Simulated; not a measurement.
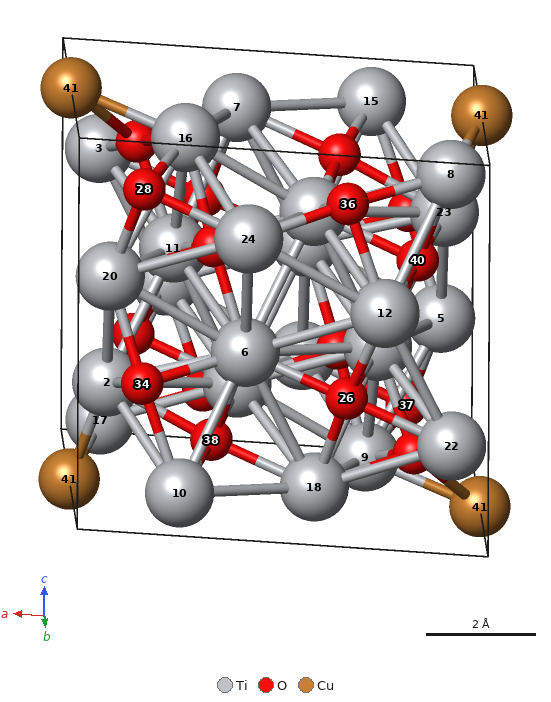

**Figure 1.** The structure (ball-and-stick view of the cell of the calculation, seen at an oblique angle; atoms are numbered from 1 in the order of the input). An atom can appear more than once, as a periodic image.

**Single-point calculation, with input and output: Ti24CuO16 (part 1 of 2)**

Ti24CuO16 (defect cell, 41 atoms in the cell), computed with DFT PBE, scalar-relativistic, plane waves, PAW, spin-polarised.

The structure derives from a Materials Project entry. Figures and captions count atoms from 1; the log counts them from 0 in places.

### The program's output
```
Warning: checkpoint.read: spin seed differs: saved d658c687f35f…, current e632f855c3f8…; the loaded state replaces the seed-built initial guess (but the starting_ns of a DFT+U solve that opens without the state's occupation matrices), so the run may converge into the producing seed's basin, or, where the symmetry group that follows from this deck's starting moments and starting_ns does not hold the saved magnetisation, lose that magnetisation at its first build. Where atoms have moved since the state was saved, this difference can also decide whether moments are moved with them. A self-consistent run of this deck without the state starts from its starting moments and, under a DFT+U term, its starting_ns
scf.n_extra_bands = 15 over 202 filled bands (N_el = 403.0): the run solves 217 bands
Engine: dft, aarch64-unknown-linux-gnu
Pseudopotentials: kind: paw
Pseudopotential: Ti, paw, valence charge 12, recommended cutoff 420 eV (normal), Ti.paw
Pseudopotential: O, paw, valence charge 6, recommended cutoff 420 eV (normal), O.paw
Pseudopotential: Cu, paw, valence charge 19, recommended cutoff 420 eV (normal), Cu.paw
Functional definition: PBE
  parameter kappa = 0.804
  parameter beta = 0.06672455060314922
  exchange = pbe_x(kappa = kappa, mu = beta*pi^2/3)
  correlation = pbe_c(beta = beta)
Crystal: 41 atoms, lattice volume = 446.717 Å³
Basis set: ecut = 420 eV, 8729 PW (Γ), exchange–correlation on 108×108×108 points (8 copies of the dense FFT grid, shifted against one another)
Bands: 217, of which v1, the nominal top of the filled ones, is band 202 counted from 1 (201 counted from 0)
Symmetry: 1 space group operations
Space group: P1 (ITA 1), of the structure as read, at distance tolerance 7.6e-5 Å
k-points: 14 of 27 (time reversal used)
Non-local potential: Ti, projectors of the file, l = 0: 3, l = 1: 2, l = 2: 3, l = 3: 1
Non-local potential: O, projectors of the file, l = 0: 2, l = 1: 2, l = 2: 1
Non-local potential: Cu, projectors of the file, l = 0: 3, l = 1: 2, l = 2: 3, l = 3: 1
PAW form: soft (Blöchl's): semilocal exchange-correlation on the pseudo side does not see the compensation charge
PAW one-centre angular grid: Ti, 590 points (default); XC on 64 Gauss nodes
PAW one-centre angular grid: O, 110 points (default); XC on 64 Gauss nodes
PAW one-centre angular grid: Cu, 590 points (default); XC on 64 Gauss nodes
Initial density: read from a saved state, or passed on in memory by an earlier SCF of this step, an earlier step, the calling program or the single point that the run made first
Stability of the state it starts from, as read at its close in the collinear treatment: not read negative (Ritz values of 1 − χ₀K, real part plus size of imaginary part, from 1.1 to 1.2, by its mixing steps under no symmetry); its run was given moments
Initial wavefunctions: pseudopotential atomic-orbital guess
Functional: x = pbe(κ = 0.804, μ = 0.2195149727645171), c = pbe(β = 0.06672455060314922)
iter 1 solved again at ethr=2.23e-6 eV; its pass at ethr=3.10e-3 eV (dr2=8.99e-3 eV) is discarded
SCF iter   1: F=—  HF=-75735.695115 eV  |F-HF|=—  |Δ(HF+E_count)|=         —  Δρ=2.22e-6 (↑2.15e-6 ↓2.22e-6)  dr2=1.27e-7  dr2_m=1.98e-10  M=-0.000 μB ∫|m|=0.000 μB  β_m=0.30  ethr=2.23e-6  ⟨swp⟩=3.0  Hψ=35740  notcnv=0
eigensolver tolerance schedule: the retry pair's looser diagonalisation over-reported the residual by 70535.81 of it (diagonalisation noise at an unbounded share of the residual, at the tolerance the schedule requests for it); recorded, not acted on — ethr = c·dr2/N_el stays at c = 1.0e-1
preconditioner: auto → Resta (q_TF=auto, 2.682 Å⁻¹)  ε∞=10.5  [insulator: Δε(μ)=0.061 eV  Ē_g=8.124 eV  σ=0.050 eV  W_gap=0.57  n_scr=142 (ndim 8)  ℏωp=25.0 eV  f_vac=0.000  D(μ)=10.41/eV (n_scr^D=62)  ε∞_Penn≈10.5]
spin=Collinear: Resta preconditioning applied to the charge; magnetization (m = ρ↑ − ρ↓) channel mixes plain (no charge-response kernel on spin).
SCF iter   2: F=—  HF=-75735.695866 eV  |F-HF|=—  |Δ(HF+E_count)|=   7.50e-4  Δρ=1.21e-6 (↑1.21e-6 ↓1.12e-6)  dr2=3.68e-8  dr2_m=1.45e-10  M=-0.000 μB ∫|m|=0.000 μB  β_m=0.26  ethr=2.48e-11  ⟨swp⟩=6.1  Hψ=30089  notcnv=0
SCF iter   3: F=-75735.695866 eV  HF=-75735.695866 eV  |F-HF|=7.42e-10  |Δ(HF+E_count)|=   2.46e-9  Δρ=5.34e-7 (↑5.34e-7 ↓5.02e-7)  dr2=3.01e-9  dr2_m=1.23e-10  M=-0.000 μB ∫|m|=0.000 μB  ethr=9.14e-12  ⟨swp⟩=1.3  Hψ=13342  notcnv=0
SCF 1 converged in 3 iterations: F = -75735.695866 eV  dr2 = 3.01e-9
  greatest PAW one-centre occupation: 1.000 electrons in one spin orbital (limit 2), on the Cu atom at site 40 (counted from 0), in its partial waves of l = 0
NSCF: frozen V_eff on 14 k-points
SCF converged after 3 iterations
Stability not told: the check came to no verdict; the value that it reports is 4.4e-1 (residual 3.2e-3): no lower mode is shown, and none is ruled out
Magnetization: -0.0000 μB (201.5000 up, 201.5000 down)
Absolute magnetization: 0.0001 μB (∫|ρ↑−ρ↓|, with the PAW one-centre terms)
Spin contamination: 0.0000 ħ² per cell (⟨S²⟩ above its minimum at these occupations)
Per-site moments (μB) at R_I (Å): [(3.0202763436886915e-6, 0.8431362192083177), (-3.1574348242655766e-7, 0.8538843392352823), (-1.4640471787466136e-7, 0.8576956991621704), (-3.3599936946891924e-6, 0.8514609268177905), (-3.410075822496625e-6, 0.8515337300654258), (3.2257802942934257e-6, 0.8429699860520773), (-9.823863305069087e-8, 0.8577357523557515), (-1.6395588193226565e-7, 0.8538419060452184), (-8.102482249494339e-8, 0.8537967853471325), (-2.967221863174502e-6, 0.8515125653630148), (2.0624114558530344e-7, 0.8577352760835862), (3.3732536047263403e-6, 0.84315880053588), (3.389318950697425e-6, 0.842956924417585), (2.619300006905088e-7, 0.8575373713990391), (-2.9603031013319674e-6, 0.851360799353529), (-8.910139953157909e-8, 0.854060574663114), (-1.1443382019718447e-7, 0.8540901355729343), (-8.20960643931798e-8, 0.8576695673207401), (3.28345150491507e-6, 0.8429828225775199), (-3.4601760134219817e-6, 0.8513934067258255), (-3.348143058930989e-6, 0.8515323314644045), (-8.808759205939426e-8, 0.8575323963262292), (-2.8500395779566694e-7, 0.8538536586267563), (3.1669775725311484e-6, 0.8431101797711779), (1.0675232468773907e-7, 0.8515337300654258), (-2.876238406628618e-7, 0.8462527467626507), (1.0400501903419786e-7, 0.8514609268177905), (1.0126732129468934e-7, 0.8515125653630148), (2.339267086492477e-8, 0.8431362192083177), (-3.581678028207775e-8, 0.8581513541189), (2.046342917988954e-8, 0.84315880053588), (2.3495310463439753e-8, 0.8429699860520773), (2.0807014827003785e-8, 0.8429828225775199), (2.0320807013125806e-8, 0.842956924417585), (-3.8329705352008266e-8, 0.857917846180928), (2.0294447186325824e-8, 0.8431101797711779), (9.823579471725384e-8, 0.851360799353529), (1.0503101573746513e-7, 0.8515323314644045), (-2.9351655650157045e-7, 0.8461861137865123), (1.0335860164508403e-7, 0.8513934067258255), (-1.2379623645446493e-7, 0.9469670742502972)]
Free energy (F): -75735.695866 eV
Harris-Foulkes:  -75735.695866 eV  (|F-HF|=7.42e-10)
Internal energy: -75735.682856 eV  (E = F + TS)
E sigma→0 (E₀):  -75735.689361 eV
Entropy (-TS):   -0.013010 eV (-0.317 meV/atom)
Fermi energy:    16.557161 eV
--- Per-component energies (eV) ---
  E_band       = -3106.858296
  E_kinetic    = 9749.294415
  E_local      = -26840.717521  (includes V_loc(G=0)·N_el)
  E_nonlocal   = 1348.879298
  E_hartree    = 11185.050707
  E_xc         = -3648.092660
  E_vxc        = -4603.890398  (∫ρ·V_xc dr)
  E_paw        = -29341.702034  (= ΣΔE_a)
  E_vpaw       = -5130.569152  (= ΣTr[D̂ρ^β])
  E_aug_tail   = 0.041898  (compensation charges beyond the density's cutoff)
  E_ewald      = -38188.436961
  E_smearing   = -0.013010  (= −TS)
  E_closure    = -0.000000  (closes the sum)
  Σ components = -75735.695866   (vs F -75735.695866, Δ=0.00e0)
--- Forces (eV/Å), atoms counted from 1 ---
  atom   1  Ti    -0.01148984    -0.00421444    -0.00572705
  atom   2  Ti    -0.01334809    -0.00662830    -0.01066999
  atom   3  Ti    -0.00121083    -0.00478778     0.01123220
  atom   4  Ti     0.00615395     0.00299272     0.01237835
  atom   5  Ti     0.00053583     0.00074689     0.00882650
  atom   6  Ti     0.00108543     0.00666454    -0.00674649
  atom   7  Ti    -0.00596441    -0.00151270     0.01430330
  atom   8  Ti    -0.00284627     0.01010595    -0.01700024
  atom   9  Ti     0.00521995    -0.00143416    -0.01494503
  atom  10  Ti    -0.00502847     0.00353110     0.00352345
  atom  11  Ti     0.00079161     0.01475585     0.01593821
  atom  12  Ti     0.00677224    -0.00350160     0.00139951
  atom  13  Ti    -0.00001137    -0.00167632     0.00306941
  atom  14  Ti     0.00079494    -0.01054867    -0.01567241
  atom  15  Ti     0.00534176    -0.00252253    -0.01054512
  atom  16  Ti    -0.00794372     0.00839135     0.01711559
  atom  17  Ti    -0.01031550    -0.01611318     0.01563560
  atom  18  Ti     0.01063442    -0.00042455    -0.01330842
  atom  19  Ti    -0.00570484    -0.00352194     0.00196758
  atom  20  Ti     0.00505889     0.00211803    -0.00513177
  atom  21  Ti     0.00079653    -0.00073401     0.00074256
  atom  22  Ti    -0.00653762     0.00393689    -0.01428462
  atom  23  Ti     0.00946015     0.00378190     0.00820126
  atom  24  Ti     0.00423337     0.00449271    -0.00163528
  atom  25  O     -0.00317957     0.01025862    -0.00020099
  atom  26  O     -0.00357368     0.00076228     0.00982082
  atom  27  O     -0.00383931    -0.00634764     0.00056755
  atom  28  O      0.00637666     0.00210215     0.00029816
  atom  29  O      0.00541974     0.02093483    -0.00851039
  atom  30  O     -0.00032396    -0.00095526    -0.00854194
  atom  31  O     -0.01557376    -0.00835562    -0.00943080
  atom  32  O      0.01324316    -0.00815691    -0.00734646
  atom  33  O     -0.01617741     0.00799304     0.00561711
  atom  34  O      0.01908874     0.00952856     0.00824933
  atom  35  O     -0.00133823    -0.00275824     0.00852991
  atom  36  O      0.00651727    -0.02134616     0.01131471
  atom  37  O     -0.00514771     0.00159243     0.00196946
  atom  38  O      0.01095947     0.00321343    -0.00123129
  atom  39  O     -0.00182173    -0.00242266    -0.00882609
  atom  40  O      0.00400477    -0.00838550    -0.00018270
  atom  41  Cu    -0.00111178    -0.00155483    -0.00076200
  max |Σ_I F_I| component: 1.48e-6 eV/Å
--- Band table (eV; the first three rows and the last of 28) ---
  k-point 0 ↑: bands = ["-97.5837", "-55.0021", "-54.9470", "-54.9467", "-40.8730", "-40.8073", "-40.8072", "-40.8057", "-40.8056", "-40.7905", "-40.7866", "-40.7737", "-40.7736", "-40.7722", "-40.7722", "-40.7659", "-40.7514", "-40.7354", "-40.7224", "-40.7223", "-40.7222", "-40.7220", "-40.7136", "-40.7136", "-40.7025", "-40.7025", "-40.6918", "-40.6917", "-17.7461", "-17.6127", "-17.6125", "-17.5992", "-17.5121", "-17.5104", "-17.5102", "-17.4554", "-17.4207", "-17.4205", "-17.4091", "-17.4091",
      "-17.3886", "-17.3463", "-17.3443", "-17.3442", "-17.3067", "-17.2835", "-17.2718", "-17.2717", "-17.2708", "-17.2512", "-17.2511", "-17.2387", "-17.2386", "-17.2192", "-17.2173", "-17.2172", "-17.2016", "-17.1683", "-17.1682", "-17.1583", "-17.1362", "-17.1360", "-17.0973", "-17.0955", "-17.0955", "-17.0799", "-17.0798", "-17.0783", "-17.0649", "-17.0474", "-17.0474", "-17.0192", "-16.9943", "-16.9919", "-16.9917", "-16.9738", "-16.9737", "-16.9374", "-16.9045", "-16.9043",
      "-16.8995", "-16.8994", "-16.8806", "-16.8554", "-16.8539", "-16.8538", "-16.8478", "-16.8478", "-16.8448", "-16.8226", "-16.8122", "-16.8121", "-16.7753", "-16.7695", "-16.7693", "-16.7428", "-16.7428", "-16.7378", "-16.7358", "-16.7356", "-5.2749", "-4.7403", "-4.7401", "-4.7114", "-4.5645", "-4.5642", "-4.4971", "-4.4648", "-4.3735", "-4.3724", "-4.3716", "-4.3688", "-4.3685", "-4.3299", "-4.2638", "-4.0392", "7.6395", "7.8109", "7.8111", "7.8320",
      "8.0576", "8.0582", "8.1408", "8.2666", "8.2682", "8.2685", "8.4047", "8.4051", "8.7872", "8.8009", "8.8352", "8.8355", "8.9473", "8.9475", "9.0000", "9.0098", "9.0794", "9.0798", "9.0812", "9.1312", "9.1316", "9.2360", "9.2361", "9.4919", "9.5067", "9.5071", "9.5491", "9.5495", "9.8592", "9.9454", "9.9462", "9.9647", "9.9651", "9.9663", "10.0058", "10.0060", "10.0083", "10.0885", "10.0887", "10.1222",
      "10.1228", "10.1309", "10.1396", "10.3980", "11.7746", "11.7750", "11.9867", "11.9867", "12.1274", "12.7538", "13.6143", "14.1559", "14.1561", "14.1807", "14.3243", "14.3244", "14.6428", "14.6653", "14.6655", "14.8695", "14.8697", "14.9865", "14.9871", "15.0701", "15.2567", "15.3301", "15.3307", "15.3580", "15.3802", "15.4411", "15.4412", "15.4705", "15.6424", "15.6431", "15.8942", "15.8943", "16.0533", "16.1490", "16.3728", "16.3736",
      "16.6381", "16.6384", "16.6432", "16.6908", "16.6911", "16.7054", "16.7650", "16.8847", "16.8850", "16.9253", "16.9256", "17.1946", "17.1960", "17.3177", "17.4322", "17.4333", "17.6317"]
```

Time and hardware: the run behind this (41 atoms in its input, 3 SCF iterations) needed 27 min of wall time on 4 threads of Arm Neoverse V1, with a peak memory of 4.2 GiB. The command was `dft run input.yaml --threads 4 --pin off --max-ram 10240MiB --backend cpu --events-out ev --progress --plain --runs-dir out`. The host was shared with other jobs. The program was a development build.
